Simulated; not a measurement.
**Zr_La in LaOF (P4/nmm): charge-transition levels and formation energies**

Aim: at which Fermi levels does Zr_La in LaOF (P4/nmm) change its charge? The model is a cell of 24 host atoms with 1 La taken out and 1 Zr put in.

Calculated with an electronic-structure code; place-levels on r2SCAN runs: charge-transition levels and formation energies with image-charge correction and potential alignment at the atomic sites.

## 1. The structure

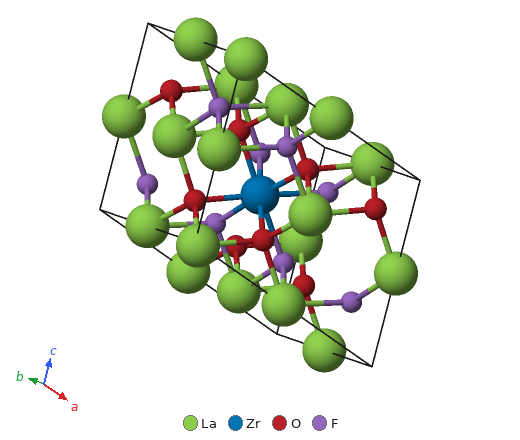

The starting structure, seen slightly off an axis (lanthanum green, zirconium blue, oxygen red, fluorine purple). Bonds to atoms that aren't drawn are left out. Some periodic images of atoms are drawn too.

The cell holds 24 atoms: 7 La, 1 Zr, 8 O and 8 F. Its edges and angles: a = 8.196 Å, b = 8.196 Å, c = 8.196 Å, α = 120.3°, β = 120.3°, γ = 89.4°. It derives from LaOF (space group P4/nmm). Nearest the centre at fractional (0.358, 0.608, 0.250): Zr2 at 0.00 Å, O16 at 2.39 Å, O14 at 2.39 Å, O10 at 2.39 Å, O9 at 2.39 Å, F23 at 2.63 Å, F20 at 2.63 Å, F18 at 2.63 Å.

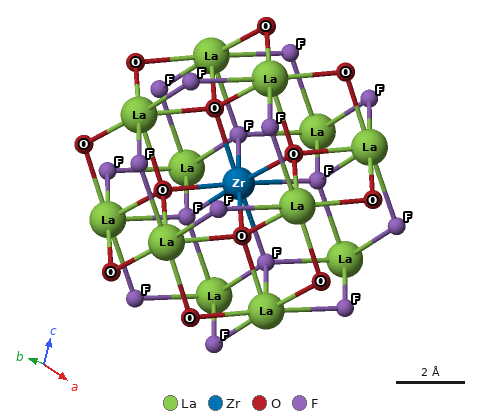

The atoms within 5 Å of the centre.

Screening for the image-charge correction: ε∞ = (3.78, 3.78, 3.33), ε0 = (17.99, 17.99, 12.96), computed on the host (DFPT, PBEsol, on the r2SCAN cell), and a cell off the functional's own equilibrium shifts the ionic part.

The cell's shortest repeat is 8.2 Å.

## 2. Charge states

A transition level is the Fermi level at which two charge states cost the same, so each charge needs its own total energy, at its own relaxed structure.

Each atom starts 0.03 Å or so off its site in a random direction: a symmetric start keeps its symmetry, and would miss off-centre moves and Jahn–Teller distortions. Forces are taken at one point at (¼, ¼, ¼). The cell holds 1 electron fewer than the neutral one, with a uniform background that keeps it neutral on the whole.

The sampling was tested on the host first: at the k-points planned (1x1x1 shifted 0.25 0.25 0.25) its energy lies -0.024 eV an atom from the dense-mesh value, a large miss, so this sampling is coarse for the host.

One state's input; the others differ in charge, spin, start and seed, and in occupations where the table says so.

The input, qp1.relax/input.yaml:

```yaml
crystal:
  lattice:
    - [-4.07681041, 4.07681041, 5.82537677]
    - [4.07681041, -4.07681041, 5.82537677]
    - [4.07681041, 4.07681041, -5.82537677]
  atoms:
    - { symbol: La, position: [0.35779291, 0.10779291, 0.75] }
    - { symbol: La, position: [0.35779291, 0.60779291, 0.25] }
    - { symbol: La, position: [0.85779291, 0.10779291, 0.25] }
    - { symbol: La, position: [0.85779291, 0.60779291, 0.75] }
    - { symbol: La, position: [0.39220709, 0.14220709, 0.25] }
    - { symbol: La, position: [0.39220709, 0.64220709, 0.75] }
    - { symbol: La, position: [0.89220709, 0.14220709, 0.75] }
    - { symbol: La, position: [0.89220709, 0.64220709, 0.25] }
    - { symbol: O, position: [0.25, 0.25, 0.0] }
    - { symbol: O, position: [0.25, 0.75, 0.5] }
    - { symbol: O, position: [0.75, 0.25, 0.5] }
    - { symbol: O, position: [0.75, 0.75, 0.0] }
    - { symbol: O, position: [0.0, 0.0, 0.5] }
    - { symbol: O, position: [0.0, 0.5, 0.0] }
    - { symbol: O, position: [0.5, 0.0, 0.0] }
    - { symbol: O, position: [0.5, 0.5, 0.5] }
    - { symbol: F, position: [0.25, 0.25, 0.5] }
    - { symbol: F, position: [0.25, 0.75, 0.0] }
    - { symbol: F, position: [0.75, 0.25, 0.0] }
    - { symbol: F, position: [0.75, 0.75, 0.5] }
    - { symbol: F, position: [0.0, 0.0, 0.0] }
    - { symbol: F, position: [0.0, 0.5, 0.5] }
    - { symbol: F, position: [0.5, 0.0, 0.5] }
    - { symbol: F, position: [0.5, 0.5, 0.0] }
  supercell: [1, 1, 1]
  defects: [{ substitution: { at: 1, symbol: Zr } }]
total_charge: 1
basis:
  ecutwfc: 500
  xc_grid: 2
hamiltonian:
  xc: r2scan
kpoints:
  mp_grid: { grid: [1, 1, 1], shift: [0.25, 0.25, 0.25] }
scf:
  occupations: { method: fixed }
  max_iter: 100
output:
  forces: true
  charged_corrections:
    epsilon: [3.78, 3.78, 3.33]
    static_epsilon: [17.99, 17.99, 12.96]
relax:
  f_tol: 0.02
  max_steps: 80
  random_displacement: { amplitude: 0.03, seed: 2387 }
checkpoint:
  write: "../qp1.relax.run"
  compress: false
  write_wavefunctions: true
  write_every: 100000
```

Run with:

```
$ dft run input.yaml --threads 4 --pin off --max-ram 13189MiB --backend cpu --events-out ev --progress --plain --runs-dir out
```

Defect states can disperse in a cell of this size, so the energy is taken again at a 2×2×2 shifted mesh, on the relaxed structure.

The run of this state that the levels use, under r2SCAN:

The input, qp1.point/input.yaml:

```yaml
crystal:
  checkpoint: "../qp1.relax.run"
  host: checkpoint
total_charge: 1
basis:
  ecutwfc: 500
  xc_grid: 2
hamiltonian:
  xc: r2scan
kpoints:
  mp_grid: { grid: [2, 2, 2], shift: [0.5, 0.5, 0.5] }
scf:
  occupations: { method: fermi_dirac, width: 0.01 }
  max_iter: 100
output:
  forces: true
  eigenvalues: true
  charged_corrections:
    epsilon: [3.78, 3.78, 3.33]
    static_epsilon: [17.99, 17.99, 12.96]
    defect_position: [0.357853, 0.607853, 0.25]
  eigenstates: { localisation: true }
  populations: true
  band_densities: [{ bands: [v1, v1] }, { bands: [c1, c1] }]
  write_density: true
  write_potential: true
  volumetric_format: npy
  elf: true
checkpoint:
  read: "../qp1.relax.run"
  write: "../qp1.point.run"
  compress: false
  write_wavefunctions: false
  write_every: 100000
```

Relaxations under r2SCAN at one point at (¼, ¼, ¼); times on 4 threads of Arm Neoverse V1, shared host:

| charge | moment (μB) | occupations | outcome | steps | largest displacement against the far atoms (Å) | time |
| --- | --- | --- | --- | --- | --- | --- |
| 0 | 1 | fixed | converged | 8 | 0.60 | 2 min |
| +1 | 0 | fixed | converged | 17 | 0.60 | 75 s |

Single points under r2SCAN at a 2×2×2 shifted mesh; times on 4 threads of Arm Neoverse V1, shared host:

| charge | moment (μB) | occupations | outcome | time |
| --- | --- | --- | --- | --- |
| 0 | 1 | fermi-dirac | converged | 63 s |
| +1 | 0 | fermi-dirac | converged | 22 s |

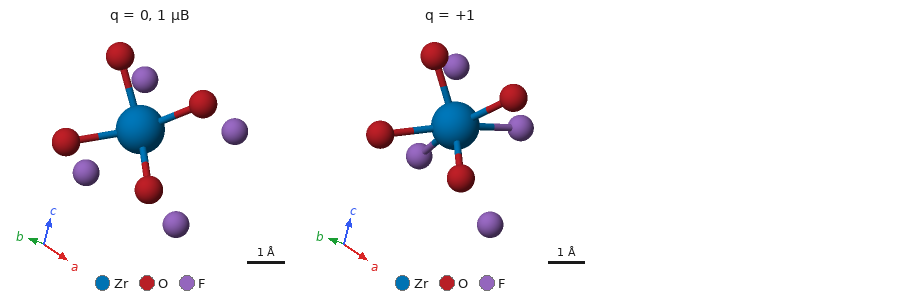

The structures near the centre after relaxation with r2SCAN, by charge. Bonds to atoms that aren't drawn are left out.

Distances (Å) from Zr2 to the nearest atoms after relaxation with r2SCAN:

| charge | moment (μB) | 1. | 2. | 3. | 4. | 5. | 6. |
| --- | --- | --- | --- | --- | --- | --- | --- |
| 0 | 1 | O 2.09 | O 2.09 | O 2.09 | O 2.09 | F 3.14 | F 3.14 |
| +1 | 0 | O 2.04 | O 2.04 | O 2.18 | O 2.18 | F 2.24 | F 2.24 |

## 3. Levels against the band edges, r2SCAN, a 2×2×2 shifted mesh

A charged cell interacts with its images and the background, and its potential has another zero than the host's. place-levels removes the first by a point-charge model, screened by the static dielectric constant since the ions have relaxed around the charge, and the second by comparing potentials at atoms far from the defect.

The host is a run of the defect-free crystal in the same cutoffs, grids and k-points, so that basis and sampling errors cancel in part in the differences. Its band edges come from a run of the primitive cell that searches the zone for them. Chemical potentials are energies per atom of La (dhcp) and Zr (hcp), run with the same functional and cutoff.

The input, levels.point.yaml:

```yaml
host:
  run: host.point.run
  levels_from: { run: edges.point.run }
states: [q0_M1.point.run, qp1.point.run]
geometry_from:
  q0_M1.point.run: q0_M1.relax.run
  qp1.point.run: qp1.relax.run
  host.point.run: host.relax.run
chemical_potentials:
  La:
    energy: -6264.678007
    dataset: "<sha256 of the dataset>"
  Zr:
    energy: -4195.023034
    dataset: "<sha256 of the dataset>"
epsilon: [3.78, 3.78, 3.33]
static_epsilon: [17.99, 17.99, 12.96]
vertical:
  - { from: qp1.point.run, to: qp1.point_neutral.run }
```

Run with:

```
$ dft place-levels levels.point.yaml -- --threads 4 --pin off --max-ram 13189MiB
```

Numbers of over 12 decimals in the logs are rounded to 6 here.

The log of the run:

```text
[... repeated set-up lines and file paths are left out, and long positions are rounded to six places ...]
(+1/0) 4.269 eV above the valence edge, 0.786 eV under the conduction edge
formation energy of charge +1: -1.677 eV with the Fermi level at the valence edge
formation energy of charge 0: +2.592 eV with the Fermi level at the valence edge
vertical +1 to 0: no energy, since no alignment is typed
  the change from vertical[0].from (qp1.point.run) to vertical[0].to (qp1.point_neutral.run): by its potential at epsilon [3.78, 3.78, 3.33] it stands at 0.243 0.501 0.250, with an rms radius of about 2.7 Å (1.6 1.5 1.5 Å across the planes of the cell's [...]
  edges by r2scan of host.levels_from (edges.point.run), its mesh sampled to repeats of 28.54 Å (the valence edge +0.041 eV and the conduction edge -0.059 eV from those of the host's own run), gap 5.055 eV; the host is sampled to repeats of 16.31 Å
  the defect's cells are sampled to repeats of 16.31 Å, like sampling
  charge +1: -59139.7042 eV with its correction of -0.245 eV, at epsilon [17.99, 17.99, 12.96], aligned at sites: -0.4221 eV, mean over 11 atomic sites at or beyond 4.08 Å from the host's site at [0.3576, 0.6076, 0.2500] by the defect at [0.3579, 0.6079, [...]
  charge 0: +0.000 eV for its dipole among its images, +0.000 omitted
  of states[1] (qp1.point.run): it parts from the run at its places by a charge that spreads by about 1.5 Å along one vector (1 Å or more is wide), by its potential at epsilon [3.78, 3.78, 3.33], taken for that of held ions (one typed too small widens it), [...]
  of states[0] (q0_M1.point.run): its alignment with the host at atomic sites is doubtful: the cell is too small to show whether the defect's potential has decayed: take a larger one; stability_check_not_made
  of vertical[0].from (qp1.point.run): its sublattices stand up to 0.1323 Å off the host's, which by the two runs' forces adds about -0.01 eV to its energy against the host's, and moves the band edges: relax the crystal first, and build the cells on it; [...]
  vertical[0].to (qp1.point_neutral.run): levels filled in part (TS 0.002 eV): its energy is of no whole electron's
  of vertical[0].to (qp1.point_neutral.run): its moments are held at its close (magnetization.spin_locking), by a field of 0.008 eV a Bohr magneton, and its energy and levels are of the state that this holds: a run that lets them go can end lower; [...]
```

Run time: 0.24 s. Hardware: 4 threads of Arm Neoverse V1, shared host.

Under r2SCAN the gap is 5.05 eV, (+1/0) 4.27 eV.

Levels between the charges placed, in eV above the valence top:

|  | gap (eV) | (+1/0) |
| --- | --- | --- |
| r2SCAN | 5.05 | 4.27 |

Corrections by state:

| charge | moment (μB) | image terms and alignment (eV) | band filling (eV) | ε used | over the lowest of its charge, as the program ranks them, band filling apart (eV) |
| --- | --- | --- | --- | --- | --- |
| +1 | 0.0 | -0.245 | - | principal values (12.96, 17.99, 17.99) | 0.000 |
| 0 | 1.0 | 0.000 | - | - | 0.000 |

The charged structures listed were also run neutral, and place-levels reads from each pair, by the potential or the spins, how wide the charge is by which they differ; that can be the carrier of either run.

| charge | rms radius (Å) | spread where it is widest against the cell (Å) | wide from (Å) | reading |
| --- | --- | --- | --- | --- |
| +1 | 2.7 | 1.52 | 1.00 | wide |

The neutral runs of these pairs need not share the spin of the lowest neutral state, and very wide values only mean spread over the cell.

From the program's caveats on the states, each cut to its opening words:

- charge +1: it parts from the run at its places by a charge that spreads by about 1.5 Å along one vector (1 Å or more is wide), by its potential at epsilon [3.78, 3.78, [...]
- charge +1, 0 (1 μB): its alignment with the host at atomic sites is doubtful: the cell is too small to show whether the defect's potential has decayed: take a larger one
- charge +1: its sublattices stand up to 0.1323 Å off the host's, which by the two runs' forces adds about -0.01 eV to its energy against the host's, and moves the band [...]
- charge 0 (1 μB): flagged: stability check not made

Chemical potentials of the elements' reference phases, run alike. Formation energy by charge state (elemental references; gap 5.05 eV):

| charge | at valence top (eV) | at conduction bottom (eV) | correction included (eV) |
| --- | --- | --- | --- |
| +1 | -1.68 | 3.38 | -0.25 |
| 0 | 2.59 | 2.59 | 0.00 |

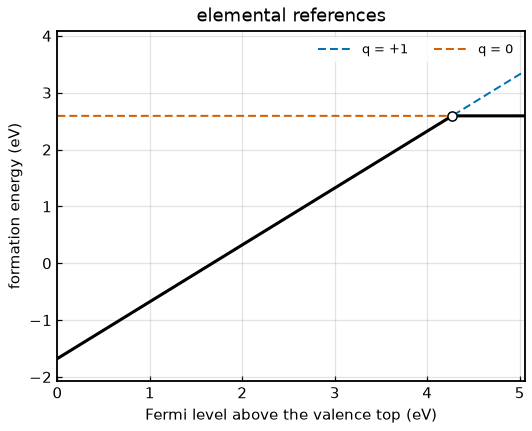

Formation energy against Fermi level; the thick line follows the lowest charge state and circles mark the transition levels.

## 4. Effect of the sampling

The relaxations' own energies give the levels at their sampling, for comparison.

The input, levels.relax_mesh.yaml:

```yaml
host:
  run: host.relax.run
  levels_from: { run: edges.relax.run }
states: [q0_M1.relax.run, qp1.relax.run]
chemical_potentials:
  La:
    energy: -6264.678007
    dataset: "<sha256 of the dataset>"
  Zr:
    energy: -4195.023034
    dataset: "<sha256 of the dataset>"
```

Run with:

```
$ dft place-levels levels.relax_mesh.yaml -- --threads 4 --pin off --max-ram 13189MiB
```

The log of the run:

```text
(+1/0) 4.386 eV above the valence edge, 0.668 eV under the conduction edge
formation energy of charge +1: -1.550 eV with the Fermi level at the valence edge
formation energy of charge 0: +2.836 eV with the Fermi level at the valence edge
  edges by r2scan of host.levels_from (edges.relax.run), its mesh sampled to repeats of 28.54 Å (the valence edge +0.088 eV and the conduction edge -0.151 eV from those of the host's own run), gap 5.055 eV; the host is sampled to repeats of 11.53 Å
[... the lines on each state left out ...]
```

Run time: 0.11 s. Hardware: 4 threads.

Levels between neighbouring charges, in eV above the valence top:

|  | gap (eV) | (+1/0) |
| --- | --- | --- |
| one point at (¼, ¼, ¼) | 5.05 | 4.39 |
| a 2×2×2 shifted mesh | 5.05 | 4.27 |

Going from one point at (¼, ¼, ¼) to a 2×2×2 shifted mesh moves the levels that carry no band-filling term by up to 0.12 eV and formation energies against the elements by up to 0.24 eV.

## 5. Levels against the band edges, r2SCAN, cutoff 300

The energy is taken again at a 2×2×2 shifted mesh, on the same structure.

The input, qp1.s0/input.yaml:

```yaml
crystal:
  checkpoint: "../qp1.relax.run"
  host: checkpoint
total_charge: 1
basis:
  ecutwfc: 300
  xc_grid: 2
hamiltonian:
  xc: r2scan
kpoints:
  mp_grid: { grid: [2, 2, 2], shift: [0.5, 0.5, 0.5] }
scf:
  occupations: { method: fermi_dirac, width: 0.01 }
  max_iter: 100
output:
  forces: true
  eigenvalues: true
  charged_corrections:
    epsilon: [3.78, 3.78, 3.33]
    static_epsilon: [17.99, 17.99, 12.96]
    defect_position: [0.357853, 0.607853, 0.25]
checkpoint:
  write: "../qp1.s0.run"
  compress: false
  write_wavefunctions: false
  write_every: 100000
```

It took 11 s on 4 threads; peak memory 0.97 GiB.

The input, levels.s0.yaml:

```yaml
host:
  run: host.s0.run
  levels_from: { run: edges.s0.run }
states: [q0_M1.s0.run, qp1.s0.run]
geometry_from:
  q0_M1.s0.run: q0_M1.relax.run
  qp1.s0.run: qp1.relax.run
  host.s0.run: host.relax.run
```

Run with:

```
$ dft place-levels levels.s0.yaml -- --threads 4 --pin off --max-ram 13189MiB
```

The log of the run:

```text
(+1/0) 4.274 eV above the valence edge, 0.761 eV under the conduction edge
  edges by r2scan of host.levels_from (edges.s0.run), its mesh sampled to repeats of 28.54 Å (the valence edge +0.045 eV and the conduction edge -0.064 eV from those of the host's own run), gap 5.035 eV; the host is sampled to repeats of 16.31 Å
[... the lines on each state left out ...]
```

It took 0.15 s on 4 threads.

Under r2SCAN the gap is 5.04 eV, (+1/0) 4.27 eV.

## 6. place-levels, r2SCAN, cutoff 380

qp1.s1/input.yaml, as its differences from qp1.s0/input.yaml of step 5:

```diff
@@ -5,3 +5,3 @@
 basis:
-  ecutwfc: 300
+  ecutwfc: 380
   xc_grid: 2
@@ -22,3 +22,3 @@
 checkpoint:
-  write: "../qp1.s0.run"
+  write: "../qp1.s1.run"
   compress: false
```

Run time: 15 s. Hardware: 4 threads; peak memory 1.2 GiB; 56 s of CPU time.

The input, levels.s1.yaml:

```yaml
host:
  run: host.s1.run
  levels_from: { run: edges.s1.run }
states: [q0_M1.s1.run, qp1.s1.run]
geometry_from:
  q0_M1.s1.run: q0_M1.relax.run
  qp1.s1.run: qp1.relax.run
  host.s1.run: host.relax.run
```

Run with:

```
$ dft place-levels levels.s1.yaml -- --threads 4 --pin off --max-ram 13189MiB
```

The log of the run:

```text
(+1/0) 4.268 eV above the valence edge, 0.788 eV under the conduction edge
[...]
[... the lines on each state left out ...]
```

It took 0.14 s on 4 threads.

Under r2SCAN the gap is 5.06 eV, (+1/0) 4.27 eV; the stage before (r2SCAN) gave a gap of 5.04 eV and levels within 0.01 eV of these.

## 7. Placing the levels, r2SCAN, cutoff 460

qp1.s2/input.yaml, as its differences from qp1.s1/input.yaml of step 6:

```diff
@@ -5,3 +5,3 @@
 basis:
-  ecutwfc: 380
+  ecutwfc: 460
   xc_grid: 2
@@ -22,3 +22,3 @@
 checkpoint:
-  write: "../qp1.s1.run"
+  write: "../qp1.s2.run"
   compress: false
```

It took 18 s on 4 threads; peak memory 1.5 GiB.

The input, levels.s2.yaml:

```yaml
host:
  run: host.s2.run
  levels_from: { run: edges.s2.run }
states: [q0_M1.s2.run, qp1.s2.run]
geometry_from:
  q0_M1.s2.run: q0_M1.relax.run
  qp1.s2.run: qp1.relax.run
  host.s2.run: host.relax.run
```

Run with:

```
$ dft place-levels levels.s2.yaml -- --threads 4 --pin off --max-ram 13189MiB
```

The log of the run:

```text
(+1/0) 4.268 eV above the valence edge, 0.787 eV under the conduction edge
[...]
[... the lines on each state left out ...]
```

It took 0.15 s on 4 threads.

Under r2SCAN the gap is 5.06 eV, (+1/0) 4.27 eV; the stage before (r2SCAN) gave a gap of 5.06 eV and levels within 0.00 eV of these.

[end of part 1 of 2]

[Logs are printed without paths, hosts, clocks, repeated set-up lines and the standing remarks that a program may print on its own settings, such as how far it seeks lower states.]

[Hosts, paths, dates, database ids (printed as entryN), source tags and the programs' standing remarks are cut or masked in the printed files.]

[Where a table of states has a column of steps, it counts the stored structures, which are thinned; the runs took as many ionic steps or more.]

[A defect's name tells the site on which it was built; relaxed atoms can leave that site.]

[For some hosts the program warned that the k-mesh of the response run may be too coarse for force constants and the static dielectric constant; such warnings are not shown here.]
